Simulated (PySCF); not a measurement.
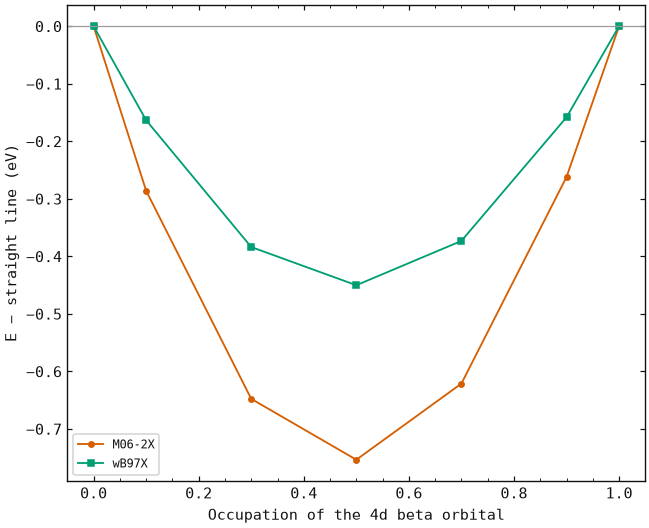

One 4d beta orbital of Rh²⁺ ([Kr] 4d⁷) is emptied in steps. The plot gives the energy less the straight line between the integer ends. PySCF, jorge-DZP-DKH, spin-free X2C-1e, unrestricted single determinants, no spin-orbit coupling.

What do the curves say about each method?

M06-2X: convex (delocalisation error), largest departure −0.75 eV, removal energy 29.05 eV; wB97X: convex (delocalisation error), largest departure −0.45 eV, removal energy 28.66 eV. The NIST semi-empirical removal energy is 31.06 eV. The exact energy is a straight line between whole electron numbers.

Time and hardware: of two timed runs behind this, the shorter took 8.2 s of wall time and the longer 14 s, on one thread of Arm Neoverse V2. The hosts were shared with other jobs.
